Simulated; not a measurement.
# LiF (Fm-3m):F_i (8-fold void), thermodynamic levels from a 54-atom cell

Aim: at which Fermi levels does F_i (8-fold void) in LiF (Fm-3m) change its charge? The model is a cell of 54 host atoms with 1 F put in.

Calculated with an electronic-structure code; place-levels on HSE06 runs: charge-transition levels and formation energies with image-charge correction and potential alignment at the atomic sites; PAW set soft_1.

## 1. Set-up

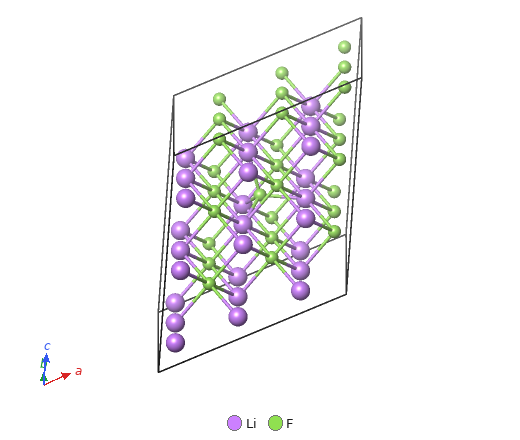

The starting structure, seen slightly off an axis (lithium purple, fluorine green). Bonds to atoms that aren't drawn are left out.

The cell holds 55 atoms: 27 Li and 28 F. Its edges and angles: a = 8.499 Å, b = 8.499 Å, c = 8.499 Å, α = 60.0°, β = 60.0°, γ = 60.0°. It derives from LiF (space group Fm-3m). Nearest the centre at fractional (0.083, 0.750, 0.750): F55 at 0.00 Å, Li17 at 1.73 Å, F54 at 1.73 Å, F16 at 1.73 Å, F12 at 1.73 Å, Li5 at 1.73 Å, Li13 at 1.73 Å, Li35 at 1.73 Å.

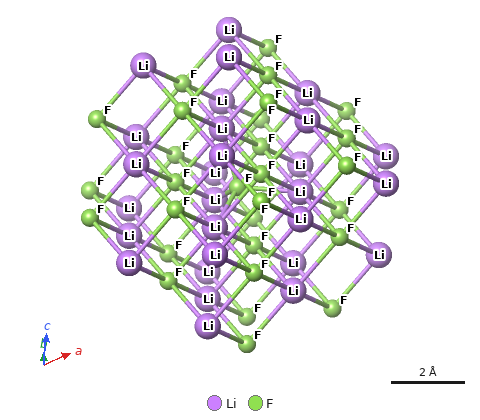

The atoms within 5 Å of the centre.

As a file:

```xyz
55
Lattice="0.0000 6.0099 6.0099 6.0099 0.0000 6.0099 6.0099 6.0099 0.0000" Properties=species:S:1:pos:R:3 pbc="T T T"
Li    0.0000    0.0000    0.0000
F     2.0033    2.0033    2.0033
Li    2.0033    2.0033    0.0000
F     4.0066    4.0066    2.0033
Li    4.0066    4.0066    0.0000
F     6.0099    6.0099    2.0033
Li    2.0033    0.0000    2.0033
F     4.0066    2.0033    4.0066
Li    4.0066    2.0033    2.0033
F     6.0099    4.0066    4.0066
Li    6.0099    4.0066    2.0033
F     8.0132    6.0099    4.0066
Li    4.0066    0.0000    4.0066
F     6.0099    2.0033    6.0099
Li    6.0099    2.0033    4.0066
F     8.0132    4.0066    6.0099
Li    8.0132    4.0066    4.0066
F    10.0165    6.0099    6.0099
Li    0.0000    2.0033    2.0033
F     2.0033    4.0066    4.0066
Li    2.0033    4.0066    2.0033
F     4.0066    6.0099    4.0066
Li    4.0066    6.0099    2.0033
F     6.0099    8.0132    4.0066
Li    2.0033    2.0033    4.0066
F     4.0066    4.0066    6.0099
Li    4.0066    4.0066    4.0066
F     6.0099    6.0099    6.0099
Li    6.0099    6.0099    4.0066
F     8.0132    8.0132    6.0099
Li    4.0066    2.0033    6.0099
F     6.0099    4.0066    8.0132
Li    6.0099    4.0066    6.0099
F     8.0132    6.0099    8.0132
Li    8.0132    6.0099    6.0099
F    10.0165    8.0132    8.0132
Li    0.0000    4.0066    4.0066
F     2.0033    6.0099    6.0099
Li    2.0033    6.0099    4.0066
F     4.0066    8.0132    6.0099
Li    4.0066    8.0132    4.0066
F     6.0099   10.0165    6.0099
Li    2.0033    4.0066    6.0099
F     4.0066    6.0099    8.0132
Li    4.0066    6.0099    6.0099
F     6.0099    8.0132    8.0132
Li    6.0099    8.0132    6.0099
F     8.0132   10.0165    8.0132
Li    4.0066    4.0066    8.0132
F     6.0099    6.0099   10.0165
Li    6.0099    6.0099    8.0132
F     8.0132    8.0132   10.0165
Li    8.0132    8.0132    8.0132
F    10.0165   10.0165   10.0165
F     9.0148    5.0082    5.0082
```

The host's dielectric constants go in as inputs: 2.09 for the electrons alone, 9.46 with the ions, from a response run on this crystal (DFPT, PBEsol) at that run's own cell.

The cell's shortest repeat is 8.5 Å.

## 2. What was run first

Levels follow from differences of total energies between charge states, each relaxed by itself.

Random displacements of about 0.05 Å break the site symmetry at the start, so that the relaxation can reach a distorted minimum if there is one. Forces are taken at one point at (¼, ¼, ¼). The cell holds 1 electron more than the neutral one, with a uniform background that keeps it neutral on the whole.

One state's input; the others differ in charge, spin, start and seed, and in occupations where the table says so.

qm1.relax/input.yaml reads:

```yaml
crystal:
  lattice:
    - [0.0, 2.00329385, 2.00329385]
    - [2.00329385, 0.0, 2.00329385]
    - [2.00329385, 2.00329385, 0.0]
  atoms:
    - { symbol: Li, position: [0.0, 0.0, 0.0] }
    - { symbol: F, position: [0.5, 0.5, 0.5] }
  supercell: [3, 3, 3]
  defects: [{ interstitial: { symbol: F, position: [0.083333, 0.75, 0.75] } }]
total_charge: -1
basis:
  ecutwfc: 420
  xc_grid: 2
hamiltonian:
  xc: pbesol
  pseudopotentials: { kind: paw, paw: { folder: soft_1 }, xc_functional: pbe }
kpoints:
  mp_grid: { grid: [1, 1, 1], shift: [0.25, 0.25, 0.25] }
scf:
  occupations: { method: fixed }
  max_iter: 60
output:
  forces: true
  charged_corrections:
    epsilon: 2.09
    static_epsilon: 9.46
    defect_position: [0.083333, 0.75, 0.75]
relax:
  f_tol: 0.02
  max_steps: 60
  random_displacement: { amplitude: 0.05, seed: 909 }
checkpoint:
  write: "../qm1.relax.run"
  compress: false
  write_wavefunctions: true
  write_every: 100000
```

Launch:

```bash
> dft run input.yaml --threads 4 --pin off --max-ram 14131MiB --backend cpu --events-out ev --progress --plain --runs-dir out
```

Exact exchange opens the gap and lessens the self-interaction that spreads bound carriers; this run is a single point that starts from the saved hybrid relaxation.

The run of this state that the levels use, under HSE06:

qm1.hybq/input.yaml reads:

```yaml
crystal:
  checkpoint: "../qm1.hrelax.run"
  host: checkpoint
total_charge: -1
basis:
  ecutwfc: 420
  xc_grid: 2
hamiltonian:
  xc: hse06
  pseudopotentials: { kind: paw, paw: { folder: soft_1 } }
kpoints:
  mp_grid: { grid: [1, 1, 1], shift: [0.25, 0.25, 0.25] }
scf:
  occupations: { method: fermi_dirac, width: 0.01 }
  max_iter: 60
output:
  forces: true
  charged_corrections:
    epsilon: 2.09
    static_epsilon: 9.46
    defect_position: [0.083333, 0.75, 0.75]
  eigenvalues: true
checkpoint:
  read: "../qm1.hrelax.run"
  write: "../qm1.hybq.run"
  compress: false
  write_wavefunctions: false
  write_every: 100000
```

Relaxations under PBEsol at one point at (¼, ¼, ¼); times on 4 threads of Arm Neoverse V1, shared host:

| charge | moment (μB) | occupations | outcome | steps | largest displacement against the far atoms (Å) | time |
| --- | --- | --- | --- | --- | --- | --- |
| −1 | 0 | fixed | converged | 6 | 0.47 | 21 s |
| 0 | 1 | fixed | converged | 10 | 1.16 | 79 s |
| +1 | 0 | fixed | not converged | - | - | 14 s |
| +1 | 0 | fermi-dirac | converged | 13 | 1.05 | 58 s |

Relaxations under HSE06 at the zone centre alone; times on 4 threads of Arm Neoverse V1, shared host:

| charge | moment (μB) | occupations | outcome | steps | largest displacement against the far atoms (Å) | time |
| --- | --- | --- | --- | --- | --- | --- |
| −1 | 0 | fixed | converged | 2 | 0.47 | 48 s |
| 0 | 1 | fixed | converged | 5 | 1.16 | 4.4 min |
| +1 | 0 | fermi-dirac | converged | 13 | 1.20 | 5.8 min |

Single points under HSE06 at one point at (¼, ¼, ¼); times on 4 threads of Arm Neoverse V1, shared host:

| charge | moment (μB) | occupations | outcome | time |
| --- | --- | --- | --- | --- |
| −1 | 0 | fermi-dirac | converged | 65 s |
| 0 | 1 | fermi-dirac | converged | 3.5 min |
| +1 | 0 | fermi-dirac | converged | 97 s |

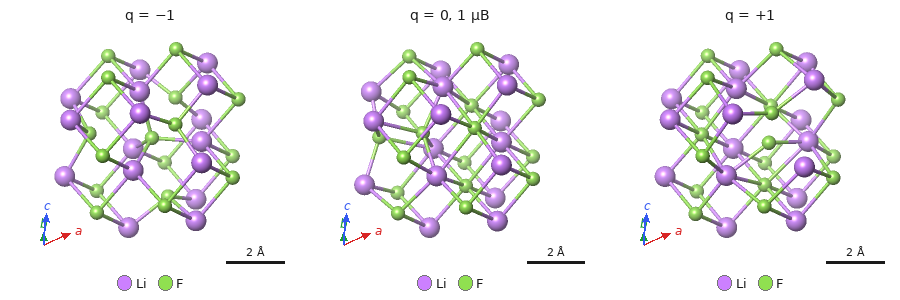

The structures near the centre after relaxation with HSE06, by charge.

Distances (Å) from F55 to the nearest atoms after relaxation with HSE06:

| charge | moment (μB) | 1. | 2. | 3. | 4. | 5. | 6. |
| --- | --- | --- | --- | --- | --- | --- | --- |
| −1 | 0 | Li 1.75 | Li 1.75 | Li 1.75 | Li 1.75 | F 2.19 | F 2.20 |
| 0 | 1 | Li 1.77 | Li 1.77 | F 1.82 | Li 2.10 | Li 2.10 | F 2.18 |
| +1 | 0 | F 1.48 | Li 1.88 | Li 1.88 | F 2.10 | Li 2.31 | Li 2.31 |

## 3. Placing the levels, HSE06, the zone centre alone

Exact exchange opens the gap and lessens the self-interaction that spreads bound carriers; this run is a single point that starts from the saved hybrid relaxation.

qm1.hyb/input.yaml, as its differences from qm1.hybq/input.yaml of step 2:

```diff
@@ -11,3 +11,3 @@
 kpoints:
-  mp_grid: { grid: [1, 1, 1], shift: [0.25, 0.25, 0.25] }
+  mp_grid: { grid: [1, 1, 1] }
 scf:
@@ -22,5 +22,7 @@
   eigenvalues: true
+  eigenstates: { localisation: true }
+  populations: true
 checkpoint:
   read: "../qm1.hrelax.run"
-  write: "../qm1.hybq.run"
+  write: "../qm1.hyb.run"
   compress: false
```

Run time: 28 s. Hardware: 4 threads of Arm Neoverse V1, shared host; peak memory 0.97 GiB.

levels.hyb.yaml reads:

```yaml
host:
  run: host.hyb.run
states: [qm1.hyb.run, q0_M1.hyb.run, qp1.hyb.run]
geometry_from:
  qm1.hyb.run: qm1.hrelax.run
  q0_M1.hyb.run: q0_M1.hrelax.run
  qp1.hyb.run: qp1.hrelax.run
chemical_potentials:
  F:
    energy: -805.253989
    dataset: "<sha256 of the dataset>"
```

Launch:

```bash
> dft place-levels levels.hyb.yaml -- --threads 4 --pin off --max-ram 14131MiB
```

Numbers of over 12 decimals in the logs are rounded to 6 here.

The program printed:

```text
(+1/0) 1.498 eV above the valence edge, 10.061 eV under the conduction edge
(0/-1) 3.812 eV above the valence edge, 7.746 eV under the conduction edge
formation energy of charge +1: +0.807 eV with the Fermi level at the valence edge
formation energy of charge 0: +2.304 eV with the Fermi level at the valence edge
formation energy of charge -1: +6.117 eV with the Fermi level at the valence edge
  edges by hse06, gap 11.559 eV; the host is sampled to repeats of 8.50 Å
[... the lines on each state left out ...]
```

Elapsed: 0.19 s, on 4 threads.

Under HSE06 the gap is 11.56 eV, (+1/0) 1.50, (0/−1) 3.81 eV.

## 4. place-levels, HSE06, one point at (¼, ¼, ¼)

A charged cell interacts with its images and the background, and its potential has another zero than the host's. place-levels removes the first by a point-charge model, screened by the static dielectric constant since the ions have relaxed around the charge, and the second by comparing potentials at atoms far from the defect.

The host is a run of the defect-free crystal in the same cutoffs, grids and k-points, so that basis and sampling errors cancel in part in the differences. The host is run in a cell of 2 atoms on a matching mesh. Its band edges are searched through the zone by a band path, so the gap is smaller than, or equal to, that on the mesh. Chemical potentials are energies per atom of F (F2 molecule), run with the same functional and cutoff.

levels.hybq.yaml reads:

```yaml
host:
  run: host.hybq.run
states: [qm1.hybq.run, q0_M1.hybq.run, qp1.hybq.run]
geometry_from:
  qm1.hybq.run: qm1.hrelax.run
  q0_M1.hybq.run: q0_M1.hrelax.run
  qp1.hybq.run: qp1.hrelax.run
chemical_potentials:
  F:
    energy: -805.253989
    dataset: "<sha256 of the dataset>"
```

Launch:

```bash
> dft place-levels levels.hybq.yaml -- --threads 4 --pin off --max-ram 14131MiB
```

The program printed:

```text
[... repeated set-up lines and file paths are left out, and long positions are rounded to six places ...]
(+1/0) 1.505 eV above the valence edge, 10.045 eV under the conduction edge
(0/-1) 3.826 eV above the valence edge, 7.725 eV under the conduction edge
formation energy of charge +1: +0.825 eV with the Fermi level at the valence edge
formation energy of charge 0: +2.330 eV with the Fermi level at the valence edge
formation energy of charge -1: +6.156 eV with the Fermi level at the valence edge
  edges by hse06, gap 11.551 eV; the host is sampled to repeats of 8.50 Å
  the defect's cells are sampled to repeats of 8.50 Å, like sampling
  charge +1: -28238.8230 eV with its correction of +0.507 eV, at epsilon 9.46, aligned at sites: +0.2171 eV, mean over 22 atomic sites at or beyond 4.25 Å from the defect at [0.0833, 0.7500, 0.7500], with +0.000000 for the charge's moments and without [...]
  charge 0: +0.000 eV for its dipole among its images, +0.000 omitted
  charge -1: -28234.7291 eV with its correction of +0.204 eV, at epsilon 9.46, aligned at sites: +0.0865 eV, mean over 22 atomic sites at or beyond 4.25 Å from the defect at [0.0833, 0.7500, 0.7500], with +0.000000 for the charge's moments and without [...]
  of the host: (host) hybrid's levels can ripple along a path where its exchange mesh is coarse, and an extremum then takes the crest, of which none of its warnings tells: converge the edges in the exchange mesh (kpoints.mp_grid)
  of states[2] (qp1.hybq.run): how wide its charge is, is not read beside other atoms or cores, and a band state would take no correction. [...]
  of states[1] (q0_M1.hybq.run): its alignment with the host at atomic sites is doubtful: a part of the defect, F at [0.7194, 0.9498, 0.8324], stands 2.59 Å off the defect's place or the host's site by it, at or past 2.53 Å (0.6 of the 4.25 Å from which on [...]
  of states[0] (qm1.hybq.run): how wide its charge is, is not read beside other atoms or cores, and a band state would take no correction. [...]
```

Run time: 0.18 s. Hardware: 4 threads.

Under HSE06 the gap is 11.55 eV, (+1/0) 1.51, (0/−1) 3.83 eV; the stage before (HSE06, at other k-points) gave a gap of 11.56 eV and levels within 0.01 eV of these.

Levels between the charges placed, in eV above the valence top:

|  | gap (eV) | (+1/0) | (0/−1) |
| --- | --- | --- | --- |
| HSE06 | 11.55 | 1.51 | 3.83 |

Corrections by state:

| charge | moment (μB) | image terms and alignment (eV) | band filling (eV) | ε used | over the lowest of its charge, as the program ranks them, band filling apart (eV) |
| --- | --- | --- | --- | --- | --- |
| +1 | 0.0 | 0.507 | - | 9.46 | 0.000 |
| 0 | 1.0 | 0.000 | - | - | 0.000 |
| −1 | 0.0 | 0.204 | - | 9.46 | 0.000 |

From the program's caveats on the states, each cut to its opening words:

- charge +1, −1: how wide its charge is, is not read beside other atoms or cores, and a band state would take no correction
- charge +1: its displacements don't fall off away from the defect: farther atoms stand 0.024 Å off the host's places
- charge 0 (1 μB): its alignment with the host at atomic sites is doubtful: a part of the defect, F at [0.7194, 0.9498, 0.8324], stands 2.59 Å off the defect's place or the [...]
- charge 0 (1 μB): its alignment with the host at atomic sites is doubtful: the mean over the far sites moves by +0.0911 eV from their farther parts to their nearer, more than [...]
- charge 0 (1 μB): its displacements don't fall off away from the defect: farther atoms stand 0.043 Å off the host's places
- charge 0 (1 μB): flagged: stability check not made
- charge −1: its alignment with the host at atomic sites is doubtful: the mean over the far sites moves by +0.2411 eV from their farther parts to their nearer, more than [...]

Chemical potentials of the elements' reference phases, run alike. Formation energy by charge state (elemental references; gap 11.55 eV):

| charge | at valence top (eV) | at conduction bottom (eV) | correction included (eV) |
| --- | --- | --- | --- |
| +1 | 0.82 | 12.38 | 0.51 |
| 0 | 2.33 | 2.33 | 0.00 |
| −1 | 6.16 | -5.39 | 0.20 |

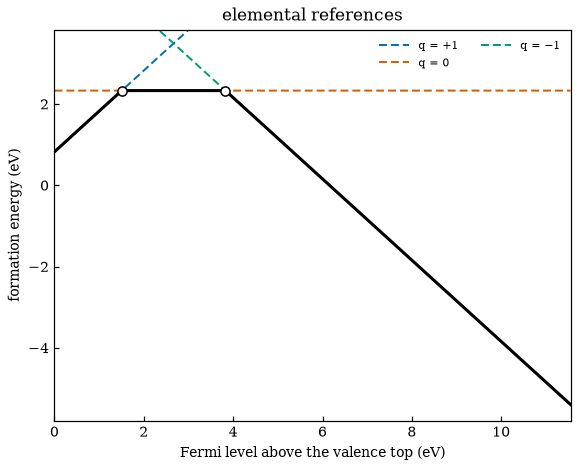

Formation energy against Fermi level; the thick line follows the lowest charge state and circles mark the transition levels.

## 5. Cost and result

Levels between neighbouring charges, in eV above each run's own valence top:

|  | gap (eV) | (+1/0) | (0/−1) | CPU time a state at this stage (restarts are quicker than cold starts) |
| --- | --- | --- | --- | --- |
| HSE06, zone centre alone | 11.56 | 1.50 | 3.81 | 2.4 min |
| HSE06, (¼, ¼, ¼) | 11.55 | 1.51 | 3.83 | 7.6 min |

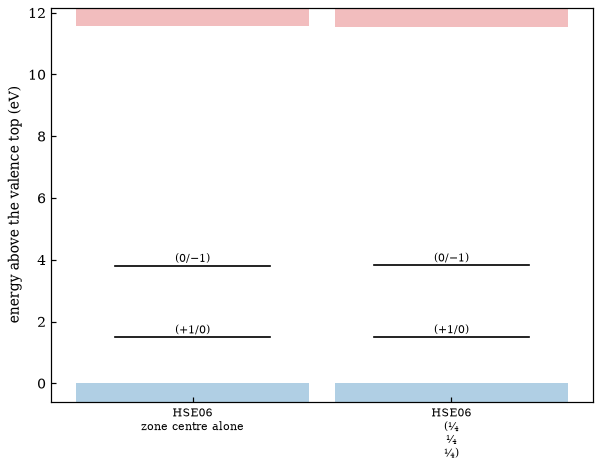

Levels between stable charges at each rung, each against its own band edges (shaded).

## 6. Outcome

* gap of the host: 11.55 eV (HSE06)
* level (plus 1/0): 1.51 eV above the valence top
* level (0/minus 1): 3.83 eV above the valence top
* lowest of the charges placed, just above the valence top (0.02 eV): +1
* lowest of the charges placed, just below the conduction bottom (0.02 eV): −1
* lowest formation energy at mid-gap of the charges run, elemental references: 0.38 eV

What this shows: Of the charges placed (−1, 0 and +1), the lowest changes at 1.51 eV (+1/0) and 3.83 eV (0/−1) above the valence top, in a gap of 11.55 eV. Charges above +1 and below −1 were not placed, so these runs say nothing of levels that involve them. States placed: +1 at 0 μB; 0 at 1 μB; −1 at 0 μB. Other spin states or structures, where not listed, weren't placed. At charge 0 and +1 the atom put in ends up to 1.2 Å from its starting place, so the name tells the start alone and the levels can join different sites. The program doubts the alignment of potentials for at least one state, a sign that the cell is small. Limits: one k-point off the zone centre stands for the whole zone; the images are only 8.5 Å apart; where a gas molecule sets a chemical potential or the host's formation energy, its binding is uncorrected.

[Logs are printed without paths, hosts, clocks, repeated set-up lines and the standing remarks that a program may print on its own settings, such as how far it seeks lower states.]

[Hosts, paths, dates, database ids (printed as entryN), source tags and the programs' standing remarks are cut or masked in the printed files.]

[Where a table of states has a column of steps, it counts the stored structures, which are thinned; the runs took as many ionic steps or more.]

[A defect's name tells the site on which it was built; relaxed atoms can leave that site.]

[For some hosts the program warned that the k-mesh of the response run may be too coarse for force constants and the static dielectric constant; such warnings are not shown here.]
